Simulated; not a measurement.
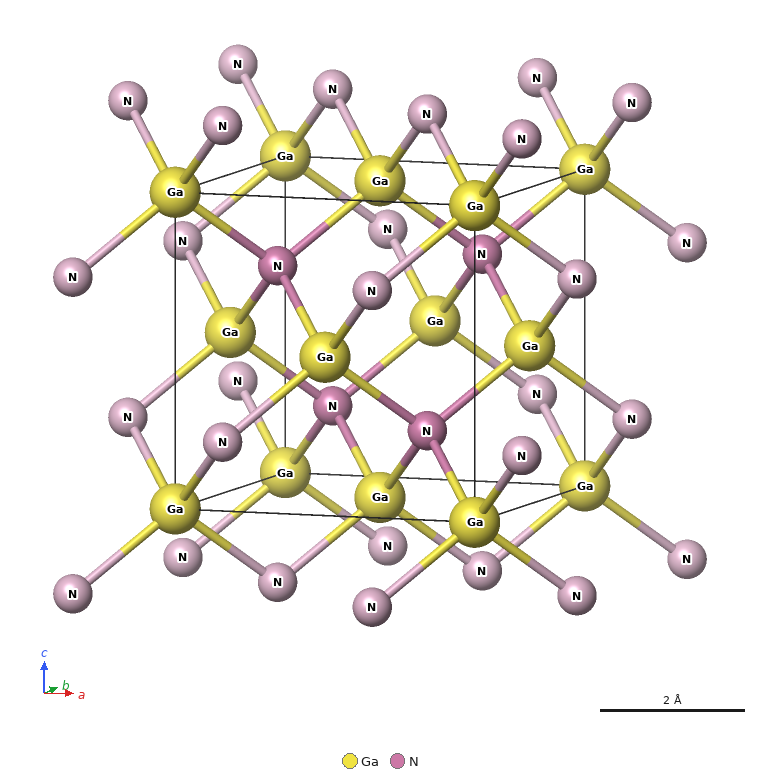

Fig. 1: The structure (ball-and-stick view of the cell 4 times as large as that of the calculation, set on its symmetry axes, seen slightly off an axis; neighbours outside the cell are drawn fainter). Near neighbours in the crystal (not all of them lie inside the picture): Ga has 4 N at 1.92 Å; N has 4 Ga at 1.92 Å.

## Phonon calculation, with input and output: GaN (part 1 of 2)

System: GaN (F-43m, 2 atoms in the cell).
Method: DFT, LDA, PAW with the program's default frozen-core files, scalar-relativistic; harmonic phonons by finite displacements, no spin polarisation.

The structure derives from a Materials Project entry. It belongs to a series of runs on one base structure; here: volume scaled by 0.985, PAW files.

### The input
```yaml
crystal:
  lattice:
    - [0.0, 2.21651054898, 2.21651054898]
    - [2.21651054898, 0.0, 2.21651054898]
    - [2.21651054898, 2.21651054898, 0.0]
  atoms:
    - { symbol: Ga, position: [0.0, 0.0, 0.0] }
    - { symbol: "N", position: [0.25, 0.25, 0.25] }
kpoints:
  mp_grid: { grid: [8, 8, 8] }
scf:
  occupations: { method: fixed }
hamiltonian:
  xc: lda
  pseudopotentials: { kind: paw }
phonons:
  qmesh: [2, 2, 2]
  qpath:
    path:
      - [0.0, 0.0, 0.0]
      - [-0.5, -0.5, 0.0]
      - [-0.375, -0.375, 0.25]
      - [-0.375, 0.0, 0.375]
      - [0.0, 0.0, 0.0]
      - [0.0, 0.0, 0.5]
      - [-0.5, -0.25, 0.25]
      - [-0.5, -0.5, 0.0]
    npoints: 6
  temperatures: { t_min: 0, t_max: 1000, t_step: 100 }
```

Launch command:
```bash
dft run input.yaml --threads 2 --pin off --max-ram 5120MiB --backend cpu --events-out ev --progress --plain --runs-dir out
```

### The program's output
```
Warning: phonons: the dynamical matrix that this run interpolates holds no multipole term above the dipole-dipole one, and a site of this crystal is no centre of inversion, so its interpolated transverse optical and acoustic branches and sound speeds can stay off near Gamma, and the density of states and the thermodynamics with them. What a run solves at a wave vector of phonons.qpoints, Gamma apart, where the deck admits one, is free of this, and under fd what a larger phonons.supercell samples
Engine: dft, x86_64-unknown-linux-gnu
Pseudopotentials: kind: paw
Pseudopotential: Ga, paw, valence charge 13, recommended cutoff 420 eV (normal), Ga.paw
Pseudopotential: N, paw, valence charge 5, recommended cutoff 420 eV (normal), N.paw
Functional definition: SPW92
  exchange = slater_x
  correlation = pw_c
Crystal: 4 atoms, lattice volume = 43.558 Å³
Basis set: ecut = 420 eV, 855 PW (Γ), FFT grids on a1, a2, −a1+a2+a3
Bands: 22, of which v1, the nominal top of the filled ones, is band 18 counted from 1 (17 counted from 0)
Symmetry: 16 space group operations
k-points: 39 of 256 (time reversal used)
Non-local potential: Ga, projectors of the file, l = 0: 2, l = 1: 2, l = 2: 3, l = 3: 1
Non-local potential: N, projectors of the file, l = 0: 2, l = 1: 2, l = 2: 1
PAW form: soft (Blöchl's): semilocal exchange-correlation on the pseudo side does not see the compensation charge
PAW frozen core: Ga, regenerated for the run's functional, and the local potential with it (the file was generated under x = pbe(κ = 0.804, μ = 0.2195149727645171), c = pbe(β = 0.06672455060314922))
PAW frozen core: N, regenerated for the run's functional, and the local potential with it (the file was generated under x = pbe(κ = 0.804, μ = 0.2195149727645171), c = pbe(β = 0.06672455060314922))
PAW one-centre angular grid: Ga, 590 points (default); XC on 64 Gauss nodes
PAW one-centre angular grid: N, 110 points (default); XC on 64 Gauss nodes
Initial density: handed on by an earlier stage of this run
Initial wavefunctions: those handed on with the density
Functional: x = slater, c = lda
SCF iter   1: F=—  HF=-8164.159404 eV  |F-HF|=—  |Δ(HF+E_count)|=         —  Δρ=4.60e-8  dr2=3.23e-13  ethr=1.74e-12  ⟨swp⟩=3.0  Hψ=2960  notcnv=0
preconditioner: auto → none  [insulator: Δε(μ)=2.053 eV  Ē_g=16.804 eV  n_scr=14 (ndim 8)  ℏωp=33.8 eV  f_vac=0.000  ε∞_Penn≈5.0]
SCF iter   2: F=-8164.159404 eV  HF=-8164.159404 eV  |F-HF|=0.00e0  |Δ(HF+E_count)|=    0.00e0  Δρ=2.20e-8  dr2=9.44e-14  ethr=1.00e-12  ⟨swp⟩=3.0  Hψ=1932  notcnv=0
SCF 1 converged in 2 iterations: F = -8164.159404 eV  dr2 = 9.44e-14
  greatest PAW one-centre occupation: 0.996 electrons in one spin orbital (limit 2), on the Ga atom at site 2 (counted from 0), in its partial waves of l = 2
Crystal: 2 atoms, lattice volume = 21.779 Å³
Basis set: ecut = 420 eV, 411 PW (Γ), exchange–correlation on 48×48×48 points (8 copies of the dense FFT grid, shifted against one another)
Bands: 13, of which v1, the nominal top of the filled ones, is band 9 counted from 1 (8 counted from 0)
Symmetry: 24 space group operations
k-points: 95 of 512 (irreducible under 4 space group operations, time reversal used)
Initial density: read from a saved state, or passed on in memory by an earlier SCF of this step, an earlier step, the calling program or the single point that the run made first
Initial wavefunctions: pseudopotential atomic-orbital guess
iter 1 solved again at ethr=2.19e-8 eV; its pass at ethr=3.10e-3 eV (dr2=3.93e-6 eV) is discarded
SCF iter   1: F=—  HF=-4082.079703 eV  |F-HF|=—  |Δ(HF+E_count)|=         —  Δρ=1.01e-7  dr2=1.37e-12  ethr=2.19e-8  ⟨swp⟩=3.1  Hψ=9185  notcnv=0  defer=114
eigensolver tolerance schedule: the retry pair's looser diagonalisation over-reported the residual by 2863486.91 of it (diagonalisation noise at an unbounded share of the residual, at the tolerance the schedule requests for it); recorded, not acted on — ethr = c·dr2/N_el stays at c = 1.0e-1
preconditioner: auto → none  [insulator: Δε(μ)=2.053 eV  Ē_g=19.048 eV  n_scr=8 (ndim 8)  ℏωp=33.8 eV  f_vac=0.000  ε∞_Penn≈4.1]
SCF iter   2: F=—  HF=-4082.079703 eV  |F-HF|=—  |Δ(HF+E_count)|=   4.81e-7  Δρ=5.63e-8  dr2=6.67e-13  ethr=1.00e-12  ⟨swp⟩=4.5  Hψ=5085  notcnv=0
SCF iter   3: F=-4082.079703 eV  HF=-4082.079703 eV  |F-HF|=9.09e-13  |Δ(HF+E_count)|=  4.55e-13  Δρ=4.12e-8  dr2=2.55e-13  ethr=1.00e-12  ⟨swp⟩=1.0  Hψ=2850  notcnv=0
SCF 2 converged in 3 iterations: F = -4082.079703 eV  dr2 = 2.55e-13
  greatest PAW one-centre occupation: 0.996 electrons in one spin orbital (limit 2), on the Ga atom at site 0 (counted from 0), in its partial waves of l = 2
DFPT response loops at Γ: preconditioner auto → none (the input reference at scf.mixing.eps_inf says where Resta's filter doesn't serve); β = 0.50; Broyden in place of MSR1
── the response to a field inside a basis, on 8×8×8 k-points: an SCF that follows is theirs, and a resumed run solves both again ──
Bands: 10, of which v1, the nominal top of the filled ones, is band 9 counted from 1 (8 counted from 0)
k-points: 60 of 512 (irreducible under 6 space group operations, time reversal used)
Initial wavefunctions: pseudopotential atomic-orbital guess (no wavefunctions were taken with the density)
Eigensolver: Dense (60 Hₖ)
SCF iter   1: F=—  HF=-4082.085153 eV  |F-HF|=—  |Δ(HF+E_count)|=         —  Δρ=7.77e-4  dr2=2.02e-5  ethr=1.00e-1
preconditioner: auto → none  [insulator: Δε(μ)=2.492 eV  Ē_g=15.504 eV  n_scr=8 (ndim 8)  ℏωp=33.8 eV  f_vac=0.000  ε∞_Penn≈5.7]
SCF iter   2: F=—  HF=-4082.085153 eV  |F-HF|=—  |Δ(HF+E_count)|=   3.05e-7  Δρ=3.95e-4  dr2=7.72e-6  ethr=1.12e-7
SCF iter   3: F=—  HF=-4082.085156 eV  |F-HF|=—  |Δ(HF+E_count)|=   2.60e-6  Δρ=1.58e-4  dr2=4.41e-6  ethr=4.29e-8
SCF iter   4: F=-4082.085154 eV  HF=-4082.085154 eV  |F-HF|=1.36e-9  |Δ(HF+E_count)|=   1.74e-6  Δρ=1.71e-5  dr2=1.88e-8  ethr=2.45e-8
SCF 1 converged in 4 iterations: F = -4082.085154 eV  dr2 = 1.88e-8
  greatest PAW one-centre occupation: 0.995 electrons in one spin orbital (limit 2), on the Ga atom at site 0 (counted from 0), in its partial waves of l = 2
DFPT response loops at Γ: mixed as the last ones told, above
Symmetry: 1 space group operations
k-points: 132 of 256 (time reversal used)
iter 1 solved again at ethr=2.95e-8 eV; its pass at ethr=3.10e-3 eV (dr2=1.06e-5 eV) is discarded
SCF iter   1: F=—  HF=-8164.159356 eV  |F-HF|=—  |Δ(HF+E_count)|=         —  Δρ=3.33e-4  dr2=1.63e-5  ethr=2.95e-8  ⟨swp⟩=2.0  Hψ=13455  notcnv=0  defer=175
preconditioner: auto → none  [insulator: Δε(μ)=2.051 eV  Ē_g=16.804 eV  n_scr=14 (ndim 8)  ℏωp=33.8 eV  f_vac=0.000  ε∞_Penn≈5.0]
SCF iter   2: F=—  HF=-8164.159351 eV  |F-HF|=—  |Δ(HF+E_count)|=   5.11e-6  Δρ=1.41e-4  dr2=4.30e-6  ethr=2.95e-8  ⟨swp⟩=2.0  Hψ=5210  notcnv=0  defer=59
SCF iter   3: F=—  HF=-8164.159350 eV  |F-HF|=—  |Δ(HF+E_count)|=   3.27e-7  Δρ=9.62e-5  dr2=3.43e-6  ethr=1.20e-8  ⟨swp⟩=2.7  Hψ=5502  notcnv=0  defer=1
SCF iter   4: F=—  HF=-8164.159349 eV  |F-HF|=—  |Δ(HF+E_count)|=   1.32e-6  Δρ=1.92e-5  dr2=5.30e-8  ethr=9.52e-9  ⟨swp⟩=2.0  Hψ=3545  notcnv=0
SCF iter   5: F=—  HF=-8164.159349 eV  |F-HF|=—  |Δ(HF+E_count)|=   4.18e-8  Δρ=2.54e-6  dr2=1.09e-9  ethr=1.47e-10  ⟨swp⟩=2.8  Hψ=5394  notcnv=0
SCF iter   6: F=—  HF=-8164.159349 eV  |F-HF|=—  |Δ(HF+E_count)|=   1.91e-9  Δρ=4.54e-7  dr2=4.47e-11  ethr=3.04e-12  ⟨swp⟩=2.6  Hψ=5301  notcnv=0
SCF iter   7: F=—  HF=-8164.159349 eV  |F-HF|=—  |Δ(HF+E_count)|=  2.64e-11  Δρ=1.97e-7  dr2=1.51e-11  ethr=1.00e-12  ⟨swp⟩=5.7  Hψ=13191  notcnv=0
SCF iter   8: F=-8164.159349 eV  HF=-8164.159349 eV  |F-HF|=0.00e0  |Δ(HF+E_count)|=  7.28e-12  Δρ=4.01e-8  dr2=5.38e-13  ethr=1.00e-12  ⟨swp⟩=5.0  Hψ=12788  notcnv=0
SCF 2 converged in 8 iterations: F = -8164.159349 eV  dr2 = 5.38e-13
iter 1 solved again at ethr=2.95e-8 eV; its pass at ethr=3.10e-3 eV (dr2=1.06e-5 eV) is discarded
SCF iter   1: F=—  HF=-8164.159354 eV  |F-HF|=—  |Δ(HF+E_count)|=         —  Δρ=1.81e-4  dr2=1.48e-5  ethr=2.95e-8  ⟨swp⟩=3.3  Hψ=14055  notcnv=0  defer=252
SCF iter   2: F=—  HF=-8164.159348 eV  |F-HF|=—  |Δ(HF+E_count)|=   6.05e-6  Δρ=7.26e-5  dr2=1.25e-6  ethr=2.95e-8  ⟨swp⟩=2.0  Hψ=3733  notcnv=0  defer=59
SCF iter   3: F=—  HF=-8164.159350 eV  |F-HF|=—  |Δ(HF+E_count)|=   1.86e-6  Δρ=2.57e-5  dr2=1.75e-7  ethr=3.47e-9  ⟨swp⟩=2.3  Hψ=4850  notcnv=0  defer=2
SCF iter   4: F=—  HF=-8164.159350 eV  |F-HF|=—  |Δ(HF+E_count)|=   6.40e-8  Δρ=8.01e-6  dr2=1.38e-8  ethr=4.86e-10  ⟨swp⟩=2.0  Hψ=5188  notcnv=0  defer=2
SCF iter   5: F=—  HF=-8164.159350 eV  |F-HF|=—  |Δ(HF+E_count)|=   5.51e-9  Δρ=1.93e-6  dr2=8.22e-10  ethr=3.83e-11  ⟨swp⟩=2.0  Hψ=5200  notcnv=0  defer=2
SCF iter   6: F=—  HF=-8164.159350 eV  |F-HF|=—  |Δ(HF+E_count)|=  1.22e-10  Δρ=1.21e-6  dr2=6.52e-10  ethr=2.28e-12  ⟨swp⟩=2.1  Hψ=4571  notcnv=0  defer=2
SCF iter   7: F=—  HF=-8164.159350 eV  |F-HF|=—  |Δ(HF+E_count)|=  1.27e-10  Δρ=3.81e-7  dr2=2.45e-11  ethr=1.81e-12  ⟨swp⟩=2.0  Hψ=3557  notcnv=0  defer=2
SCF iter   8: F=-8164.159350 eV  HF=-8164.159350 eV  |F-HF|=9.09e-13  |Δ(HF+E_count)|=  1.82e-12  Δρ=6.98e-8  dr2=6.41e-13  ethr=1.00e-12  ⟨swp⟩=5.0  Hψ=11615  notcnv=0
SCF 3 converged in 8 iterations: F = -8164.159350 eV  dr2 = 6.41e-13
Basis set: ecut = 420 eV, 845 PW (Γ), FFT grids on a1, a2, −a2+a3
Symmetry: 12 space group operations
k-points: 35 of 256 (time reversal used)
SCF iter   1: F=—  HF=-8164.159405 eV  |F-HF|=—  |Δ(HF+E_count)|=         —  Δρ=4.32e-8  dr2=3.02e-13  ethr=1.74e-12  ⟨swp⟩=3.0  Hψ=2656  notcnv=0
preconditioner: auto → none  [insulator: Δε(μ)=2.053 eV  Ē_g=16.804 eV  n_scr=16 (ndim 8)  ℏωp=33.8 eV  f_vac=0.000  ε∞_Penn≈5.0]
SCF iter   2: F=-8164.159405 eV  HF=-8164.159405 eV  |F-HF|=1.82e-12  |Δ(HF+E_count)|=  9.09e-13  Δρ=2.16e-8  dr2=9.67e-14  ethr=1.00e-12  ⟨swp⟩=3.0  Hψ=1827  notcnv=0
SCF 4 converged in 2 iterations: F = -8164.159405 eV  dr2 = 9.67e-14
Symmetry: 2 space group operations
k-points: 78 of 256 (time reversal used)
iter 1 solved again at ethr=2.94e-8 eV; its pass at ethr=3.10e-3 eV (dr2=1.06e-5 eV) is discarded
```

Run time: the LDA phonon run behind this needed 26 s of wall time on 2 threads of Intel Xeon Platinum 8488C (Sapphire Rapids), with a peak memory of 0.54 GiB. The host was shared with other jobs. The program was a development build.
